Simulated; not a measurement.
## Run report: VSi15C16 (charge +1), single-point calculation (part 1 of 2)

VSi15C16 (defect cell, 32 atoms in the cell, total charge +1), computed with DFT, PBE, dispersion d3bjatm, plane waves, PAW, spin-polarised.

The structure derives from a Materials Project entry.

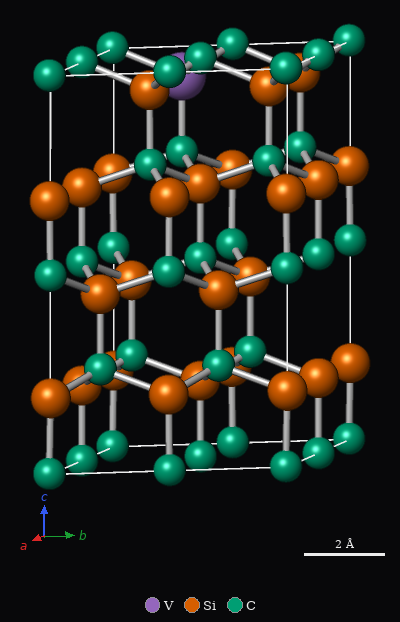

Fig. 1: The structure as given in the input (ball-and-stick view of the cell of the calculation, seen slightly off an axis). An atom can appear more than once, as a periodic image.

Input:
```yaml
crystal:
  lattice:
    - [-6.1882403622, 1.0e-10, 0.0]
    - [3.094120181, -5.3591733584, 0.0]
    - [0.0, 0.0, 10.1293391982]
  atoms:
    - { symbol: V, position: [0.1666666667, 0.3333333333, 0.9358703524], spin: 2.0 }
    - { symbol: Si, position: [0.1709019084, 0.8354509542, 0.9356457866] }
    - { symbol: Si, position: [0.6645490458, 0.3290980916, 0.9356457866] }
    - { symbol: Si, position: [0.6645490458, 0.8354509542, 0.9356457866] }
    - { symbol: Si, position: [0.3336745416, 0.1663254584, 0.4383813947] }
    - { symbol: Si, position: [0.3336745416, 0.6673490832, 0.4383813947] }
    - { symbol: Si, position: [0.8326509168, 0.1663254584, 0.4383813947] }
    - { symbol: Si, position: [0.8333333333, 0.6666666667, 0.4388499507] }
    - { symbol: Si, position: [0.5044674658, 0.5022337329, 0.6865146043] }
    - { symbol: Si, position: [0.5, 1.0, 0.686088853] }
    - { symbol: Si, position: [0.9977662671, 0.5022337329, 0.6865146043] }
    - { symbol: Si, position: [0.9977662671, 0.9955325342, 0.6865146043] }
    - { symbol: Si, position: [0.4987037463, 0.4993518732, 0.1915206203] }
    - { symbol: Si, position: [0.5, 1.0, 0.1890338853] }
    - { symbol: Si, position: [1.0006481268, 0.4993518732, 0.1915206203] }
    - { symbol: Si, position: [1.0006481268, 1.0012962537, 0.1915206203] }
    - { symbol: C, position: [0.1666666667, 0.3333333333, 0.7472698147] }
    - { symbol: C, position: [0.1670602838, 0.8335301419, 0.749061336] }
    - { symbol: C, position: [0.6664698581, 0.3329397162, 0.749061336] }
    - { symbol: C, position: [0.6664698581, 0.8335301419, 0.749061336] }
    - { symbol: C, position: [0.3336164978, 0.1663835022, 0.2501425437] }
    - { symbol: C, position: [0.3336164978, 0.6672329956, 0.2501425437] }
    - { symbol: C, position: [0.8327670044, 0.1663835022, 0.2501425437] }
    - { symbol: C, position: [0.8333333333, 0.6666666667, 0.2501316853] }
    - { symbol: C, position: [0.000135263, 0.0002705259, 0.5001584212] }
    - { symbol: C, position: [0.000135263, 0.499864737, 0.5001584212] }
    - { symbol: C, position: [0.5, 0.0, 0.5001068779] }
    - { symbol: C, position: [0.4997294741, 0.499864737, 0.5001584212] }
    - { symbol: C, position: [-0.0027583984, -0.0055167968, 0.0019616788] }
    - { symbol: C, position: [-0.0027583984, 0.5027583984, 0.0019616788] }
    - { symbol: C, position: [0.5, 0.0, 0.0004814239] }
    - { symbol: C, position: [0.5055167968, 0.5027583984, 0.0019616788] }
  host:
    lattice:
      - [3.0941201811, 0.0, 0.0]
      - [-1.5470600905, 2.6795866792, 0.0]
      - [0.0, 0.0, 10.1293391982]
    atoms:
      - { symbol: Si, position: [0.6666666667, 0.3333333333, 0.9378441878] }
      - { symbol: Si, position: [0.3333333333, 0.6666666667, 0.4378441878] }
      - { symbol: Si, position: [0.0, 0.0, 0.6878995565] }
      - { symbol: Si, position: [0.0, 0.0, 0.1878995565] }
      - { symbol: C, position: [0.6666666667, 0.3333333333, 0.7498074458] }
      - { symbol: C, position: [0.3333333333, 0.6666666667, 0.2498074458] }
      - { symbol: C, position: [0.0, 0.0, 0.5004478099] }
      - { symbol: C, position: [0.0, 0.0, 0.0004478099] }
total_charge: 1
basis:
  ecutwfc: "200 eV"
  xc_grid: 2
kpoints:
  mp_grid: { grid: [2, 2, 2], shift: [0.0, 0.0, 0.0] }
hamiltonian:
  xc: pbe
  dispersion: d3bjatm
scf:
  occupations: { method: gaussian, width: 0.01 }
output:
  forces: true
  eigenvalues: true
magnetization:
  spin_polarized: true
```

Hardware: 4 threads of Arm Neoverse V1, 24 GiB of memory available, shared host.

Launched with:
```bash
dft run input.yaml --threads 4 --pin off --max-ram 10240MiB --backend cpu --events-out ev --progress --plain --runs-dir out
```

Output:
```
Warning: basis.ecutwfc = 200 eV is below the records' recommended 420 eV, and the density's cutoff is lower with it unless basis.ecutrho_ratio is high enough to keep the records' density cutoff: compare with a run at a higher cutoff
Engine: dft, aarch64-unknown-linux-gnu
Pseudopotentials: kind: paw
Pseudopotential: V, paw, valence charge 13, recommended cutoff 420 eV (normal), V.paw
Pseudopotential: Si, paw, valence charge 4, recommended cutoff 420 eV (normal), Si.paw
Pseudopotential: C, paw, valence charge 4, recommended cutoff 420 eV (normal), C.paw
Functional definition: PBE
  parameter kappa = 0.804
  parameter beta = 0.06672455060314922
  exchange = pbe_x(kappa = kappa, mu = beta*pi^2/3)
  correlation = pbe_c(beta = beta)
Crystal: 32 atoms, lattice volume = 335.928 Å³
Basis set: ecut = 200 eV, 2177 PW (Γ), exchange–correlation on 60×60×96 points (8 copies of the dense FFT grid, shifted against one another)
Bands: 101, of which v1, the nominal top of the filled ones, is band 68 counted from 1 (67 counted from 0)
Symmetry: 6 space group operations
Space group: P3m1 (ITA 156), of the structure as read, at distance tolerance 7.0e-5 Å
Magnetic group: BNS 156.49 (UNI 1279), of the structure as read, at distance tolerance 7.0e-5 Å
k-points: 4 of 8
Non-local potential: V, projectors of the file, l = 0: 3, l = 1: 2, l = 2: 3, l = 3: 1
Non-local potential: Si, projectors of the file, l = 0: 2, l = 1: 2, l = 2: 2
Non-local potential: C, projectors of the file, l = 0: 2, l = 1: 2, l = 2: 1
PAW form: soft (Blöchl's): semilocal exchange-correlation on the pseudo side does not see the compensation charge
PAW one-centre angular grid: V, 590 points (default); XC on 64 Gauss nodes
PAW one-centre angular grid: Si, 110 points (default); XC on 64 Gauss nodes
PAW one-centre angular grid: C, 110 points (default); XC on 64 Gauss nodes
Initial density: superposition of atomic densities (chi_scale 0.1, normalization cell, long waves kept (reshape's long-wave potential 0.39 eV rms))
Starting moments: Σ|m| = 2 μB on 1 of 32 sites
Initial wavefunctions: pseudopotential atomic-orbital guess
Functional: x = pbe(κ = 0.804, μ = 0.2195149727645171), c = pbe(β = 0.06672455060314922)
SCF iter   1: F=—  HF=-16480.057406 eV  |F-HF|=—  |Δ(HF+E_count)|=         —  Δρ=7.67e-2 (↑7.67e-2 ↓6.89e-2)  dr2=7.29e1  dr2_m=2.44e0  M=0.000 μB ∫|m|=0.236 μB  β_m=0.30  ethr=3.10e-3  ⟨swp⟩=5.6  Hψ=3332  notcnv=0  defer=115
Mixer restart at iter 1: flushing history
preconditioner: auto → Resta (q_TF=auto, 2.347 Å⁻¹)  ε∞=4.6  [insulator: Δε(μ)=0.992 eV  Ē_g=12.003 eV  σ=0.010 eV  W_gap=1.00  n_scr=72 (ndim 8)  ℏωp=22.9 eV  f_vac=0.000  D(μ)=0.00/eV (n_scr^D=0)  ε∞_Penn≈4.6]
spin=Collinear: Resta preconditioning applied to the charge; magnetization (m = ρ↑ − ρ↓) channel mixes plain (no charge-response kernel on spin).
SCF iter   2: F=—  HF=-16463.832891 eV  |F-HF|=—  |Δ(HF+E_count)|=    1.62e1  Δρ=4.51e-2 (↑4.51e-2 ↓4.51e-2)  dr2=2.66e1  dr2_m=1.17e0  M=0.000 μB ∫|m|=0.256 μB  β_m=0.51  ethr=3.10e-3  ⟨swp⟩=2.0  Hψ=1512  notcnv=0  defer=224
SCF iter   3: F=—  HF=-16456.388608 eV  |F-HF|=—  |Δ(HF+E_count)|=    7.44e0  Δρ=1.30e-2 (↑1.08e-2 ↓1.30e-2)  dr2=1.31e0  dr2_m=8.44e-2  M=0.000 μB ∫|m|=0.123 μB  β_m=0.67  ethr=3.10e-3  ⟨swp⟩=2.9  Hψ=1367  notcnv=0  defer=224
SCF iter   4: F=—  HF=-16456.204722 eV  |F-HF|=—  |Δ(HF+E_count)|=   1.84e-1  Δρ=2.89e-3 (↑2.89e-3 ↓2.40e-3)  dr2=7.52e-2  dr2_m=1.12e-3  M=0.000 μB ∫|m|=0.040 μB  β_m=0.82  ethr=9.65e-4  ⟨swp⟩=2.8  Hψ=1149  notcnv=0  defer=212
SCF iter   5: F=—  HF=-16456.239665 eV  |F-HF|=—  |Δ(HF+E_count)|=   3.49e-2  Δρ=7.00e-4 (↑7.00e-4 ↓5.83e-4)  dr2=1.03e-2  dr2_m=5.70e-5  M=0.000 μB ∫|m|=0.013 μB  β_m=0.84  ethr=5.53e-5  ⟨swp⟩=2.2  Hψ=1402  notcnv=0  defer=212
SCF iter   6: F=—  HF=-16456.241039 eV  |F-HF|=—  |Δ(HF+E_count)|=   1.37e-3  Δρ=2.57e-4 (↑2.28e-4 ↓2.57e-4)  dr2=8.31e-4  dr2_m=1.44e-5  M=0.000 μB ∫|m|=0.006 μB  β_m=0.89  ethr=7.60e-6  ⟨swp⟩=2.1  Hψ=1154  notcnv=0  defer=212
SCF iter   7: F=—  HF=-16456.241381 eV  |F-HF|=—  |Δ(HF+E_count)|=   3.42e-4  Δρ=1.09e-4 (↑9.07e-5 ↓1.09e-4)  dr2=2.19e-4  dr2_m=1.12e-6  M=0.000 μB ∫|m|=0.002 μB  β_m=0.87  ethr=6.11e-7  ⟨swp⟩=2.0  Hψ=1247  notcnv=0  defer=212
SCF iter   8: F=—  HF=-16456.241423 eV  |F-HF|=—  |Δ(HF+E_count)|=   4.19e-5  Δρ=2.73e-5 (↑2.73e-5 ↓2.71e-5)  dr2=1.55e-5  dr2_m=6.10e-8  M=0.000 μB ∫|m|=0.001 μB  β_m=0.88  ethr=1.61e-7  ⟨swp⟩=2.0  Hψ=1092  notcnv=0  defer=212
SCF iter   9: F=—  HF=-16456.238468 eV  |F-HF|=—  |Δ(HF+E_count)|=   2.95e-3  Δρ=2.24e-5 (↑1.87e-5 ↓2.24e-5)  dr2=3.61e-6  dr2_m=1.07e-7  M=0.000 μB ∫|m|=0.000 μB  β_m=0.88  ethr=1.14e-8  ⟨swp⟩=2.0  Hψ=1352  notcnv=0  defer=212
SCF iter  10: F=—  HF=-16456.238468 eV  |F-HF|=—  |Δ(HF+E_count)|=   8.70e-8  Δρ=7.22e-6 (↑6.09e-6 ↓7.22e-6)  dr2=3.34e-7  dr2_m=1.45e-8  M=0.000 μB ∫|m|=0.000 μB  β_m=0.94  ethr=2.66e-9  ⟨swp⟩=2.2  Hψ=1182  notcnv=0  defer=212
SCF iter  11: F=—  HF=-16456.238468 eV  |F-HF|=—  |Δ(HF+E_count)|=   6.52e-8  Δρ=1.57e-6 (↑1.51e-6 ↓1.57e-6)  dr2=4.26e-8  dr2_m=8.78e-11  M=0.000 μB ∫|m|=0.000 μB  β_m=0.85  ethr=2.46e-10  ⟨swp⟩=2.0  Hψ=1338  notcnv=0  defer=212
SCF iter  12: F=-16456.238468 eV  HF=-16456.238468 eV  |F-HF|=2.85e-9  |Δ(HF+E_count)|=  7.97e-10  Δρ=5.12e-7 (↑4.99e-7 ↓5.12e-7)  dr2=4.42e-9  dr2_m=1.34e-11  M=0.000 μB ∫|m|=0.000 μB  ethr=3.13e-11  ⟨swp⟩=10.9  Hψ=4658  notcnv=0
SCF 1 converged in 12 iterations: F = -16456.238468 eV  dr2 = 4.42e-9
  greatest PAW one-centre occupation: 1.061 electrons in one spin orbital (limit 2), on the V atom at site 0 (counted from 0), in its partial waves of l = 1
```

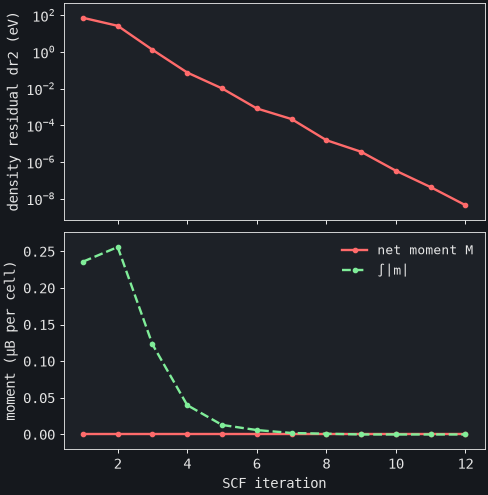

Fig. 2: Convergence of the self-consistent field: density residual dr2 and magnetic moment against the SCF iteration. The residual falls at every step. The net moment stays at 0.0 μB per cell, and ∫|m| falls to zero.

```
WARN: the starting moments were not kept: the SCF closed with an absolute magnetisation of 5.8e-6 μB, where they sum to 2 μB in size (1 site). That is at most 0.1 of that sum. Measured as dr2_m measures the in/out step, that magnetisation stands 1.9e-12 eV from none, at or under the dr2_threshold of 1.0e-7 eV: it is no larger than a step whose dr2_m would equal this threshold. The system may hold no moment; this SCF shows only that its start led to no more than that. To try another start: raise the starting moments (crystal.atoms[].spin, magnetization.per_species, magnetization.initial_magnetization, or on a non-collinear deck that types none of these the spinor_matrix: blocks that start its atoms; where the total moment is fixed, keep their sum and leave initial_magnetization as it is; typed ones take the place of any that the run laid by itself, positive ones on a crystal's lanthanoids without a Hubbard term where scf.initial_density.shell_occupations: [] is typed) or, if the notice of its spin-set hold's release reads "site moments contracting" or "site moments show no strong build", lengthen the hold (scf.mixing.spin_hold: { on: { confirm: 4 } }). Each may lead to a state that holds a moment. A second SCF, from the converged charge density, with the starting moments and any scf.initial_density.shell_occupations laid on it anew, would have followed, and was not run: the deck does not ask for one (magnetization.retry_lost_moments is false, the default). To let it run, set magnetization.retry_lost_moments: true and run the deck again, where that key's refused combinations let it; where memory then withholds it, that run's warning says so.
SCF converged after 12 iterations
Magnetization: 0.0000 μB (68.0000 up, 68.0000 down)
Absolute magnetization: 0.0000 μB (∫|ρ↑−ρ↓|, with the PAW one-centre terms)
Spin contamination: 0.0000 ħ² per cell (⟨S²⟩ above its minimum at these occupations)
```

Cost: the run behind this (32 atoms in its input) took 4.5 s (wall time) on 4 threads of Arm Neoverse V1. The machine was shared with other jobs. The program was a development build.
